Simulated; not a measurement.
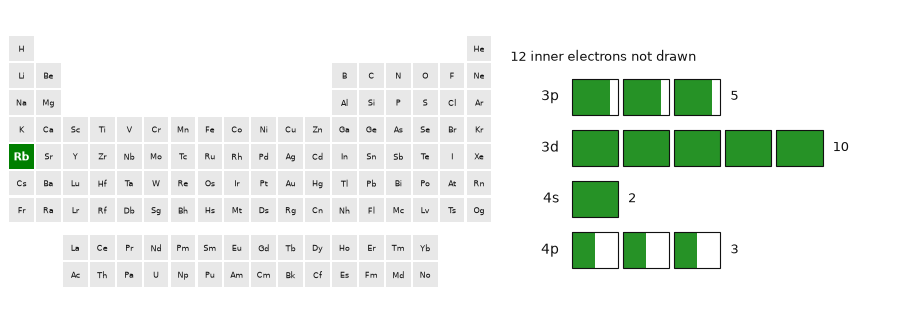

Fig. 1: Left, the place of rubidium in the periodic table; right, the outer shells as the input fills them: a box for each of the 2l + 1 orbitals, shaded by the share of the shell that is filled, with the electron count at the right.

Rb⁵⁺: atomic calculation

Rb⁵⁺ (Z = 37, 32 electrons) in the configuration [Ne] 3s2 3p5 3d10 4s2 4p3 (high spin). Computed at this level: scalar-relativistic Kohn-Sham, PBE, spin-polarised, spherical densities, finite nucleus (the in-house radial solver).

### Summary

- outcome: converged
- total energy: −2965.9045 hartree
- kinetic energy: 3037.9218 hartree
- electron–nucleus energy: −7050.8925 hartree
- Hartree energy: 1144.7155 hartree
- exchange–correlation energy: −97.649274 hartree
- radius at density 0.001 e/bohr³: 2.86 bohr
- SCF iterations: 16
- hardware: 1 CPU thread, shared host

### Input file
```
Z 37
configuration [Ne] 3s2 3p5 3d10 4s2 4p3
relativity scalar-relativistic
functional pbe,pbe
spin polarised
nucleus finite rms 4.2036 fm
c 137.035999084
```

Energies in input and log are in hartree, lengths in bohr (the nuclear radius in fm).

### Log
```
1s      1   1.0000        -556.09700622
2s      1   1.0000         -77.21306203
2p      1   3.0000         -68.87020039
3s      1   1.0000         -14.15987012
3p      1   3.0000         -11.46660291
3d      1   5.0000          -7.01017487
4s      1   1.0000          -3.66694754
4p      1   3.0000          -2.95472949
1s      2   1.0000        -556.04816239
2s      2   1.0000         -77.18328158
2p      2   3.0000         -68.82126262
3s      2   1.0000         -14.06433693
3p      2   2.0000         -11.36946971
3d      2   5.0000          -6.92080334
4s      2   1.0000          -3.49931238
4p      2   0.0000          -2.78927564
Etot -2965.9044950770453
Ekin 3037.921804373326
Encl -7050.892544942954
Eh 1144.7155194599984
Exc -97.64927396741552
err 2.631925363783822e-09
it 16
```

### Orbitals

```
orbital  occupation  energy (eV)  ⟨r⟩ (bohr)  outer maximum (bohr)
  1s up           1     −15132.2     0.04029                0.0263
1s down           1     −15130.8     0.04029                0.0263
  2s up           1      −2101.1      0.1778                 0.149
2s down           1      −2100.3      0.1777                 0.150
  2p up           3      −1874.1      0.1550                 0.120
2p down           3      −1872.7      0.1550                 0.120
  3s up           1     −385.310      0.5056                 0.449
3s down           1     −382.710      0.5059                 0.449
  3p up           3     −312.022      0.5117                 0.444
3p down           2     −309.379      0.5119                 0.444
  3d up           5     −190.757      0.5095                 0.389
3d down           5     −188.325      0.5086                 0.388
  4s up           1      −99.783       1.295                  1.18
4s down           1      −95.221       1.298                  1.18
  4p up           3      −80.402       1.416                  1.28
4p down           0      −75.900       1.428                  1.28
```

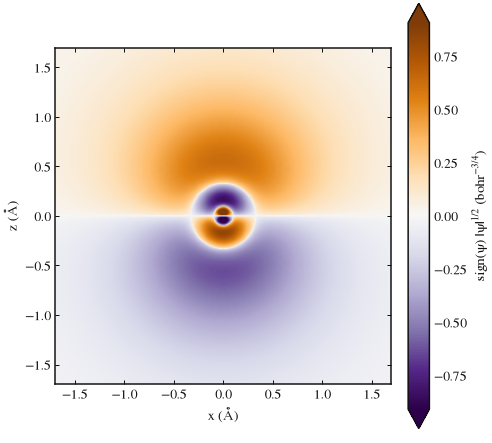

Fig. 2: The 4p(z) orbital of down spin. In the xz plane through the nucleus, the colour gives the signed square root of ψ. (1 bohr = 0.529 Å.) The radial function comes from the spherical calculation and is multiplied by a real spherical harmonic; the overall sign is chosen so that the largest lobe of P(r) is positive; at the scalar-relativistic level it is the large component. It has the nodal plane xy and 2 radial nodes, at r = 0.186 and 0.623 bohr. The outermost maximum of P² lies at 1.28 bohr, ⟨r⟩ = 1.43 bohr, 90 % of the charge lies within 2.09 bohr, and the eigenvalue is −75.9 eV (the orbital is empty).

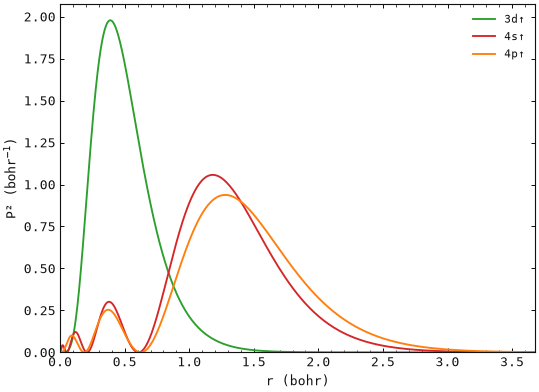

Fig. 3: The radial probability densities P² of 3d up, 4p up and 4s up. 3d up: outer maximum at 0.389 bohr, ⟨r⟩ = 0.509 bohr, 0 nodes, eigenvalue −190.8 eV; 4s up: outer maximum at 1.18 bohr, ⟨r⟩ = 1.30 bohr, 3 nodes, eigenvalue −99.8 eV; 4p up: outer maximum at 1.28 bohr, ⟨r⟩ = 1.42 bohr, 2 nodes, eigenvalue −80.4 eV.

The run behind this needed 0.21 s of wall time on one thread (processor not recorded).
